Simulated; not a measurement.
# Neighbours in MgO, shell by shell

MgO (space group P6̄m2, No. 187); a = 2.909 Å and c = 2.657 Å. Cell and atoms were relaxed with PBEsol.

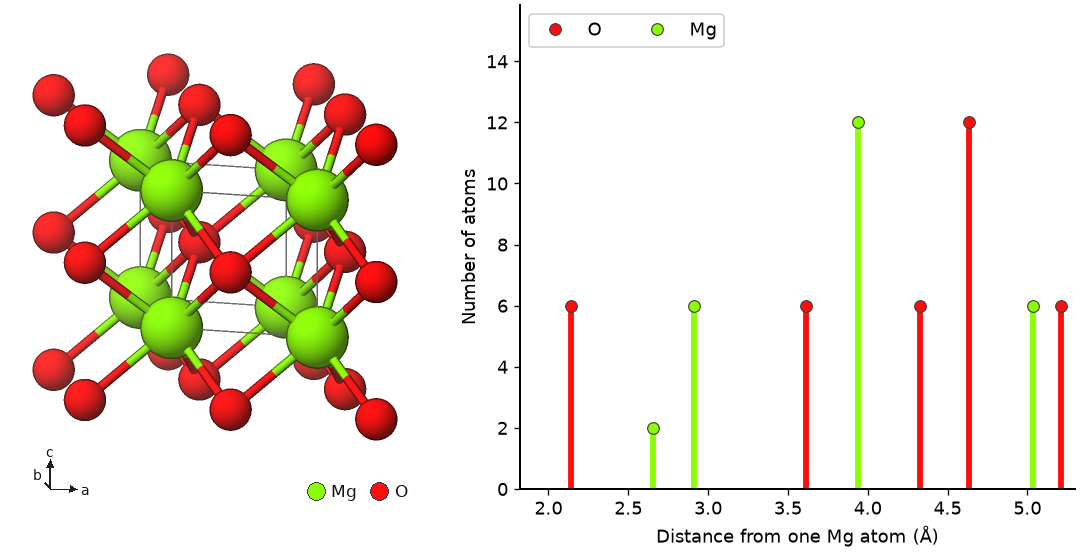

Counting outward from one Mg, the atoms come in shells: 6 O at 2.14 Å, 2 Mg at 2.66 Å, 6 Mg at 2.91 Å and 6 O at 3.61 Å. These are the distances at which a pair distribution function of the crystal peaks. The nearest other Mg atoms lie 2.66 Å away, 1.24 times as far as the first shell.

```
distance (Å)  element  atoms
       2.141        O      6
       2.657       Mg      2
       2.909       Mg      6
       3.612        O      6
       3.939       Mg     12
       4.325        O      6
       4.637        O     12
       5.038       Mg      6
       5.212        O      6
```

This is not the usual form of MgO, which has the space group Fm3̄m.

Run time: 5.7 s on 4 threads of Arm Neoverse V1, shared host (cell relaxation, PBEsol, MgO, 2 atoms, k-mesh 9×9×8, cutoff 1142.9 eV).
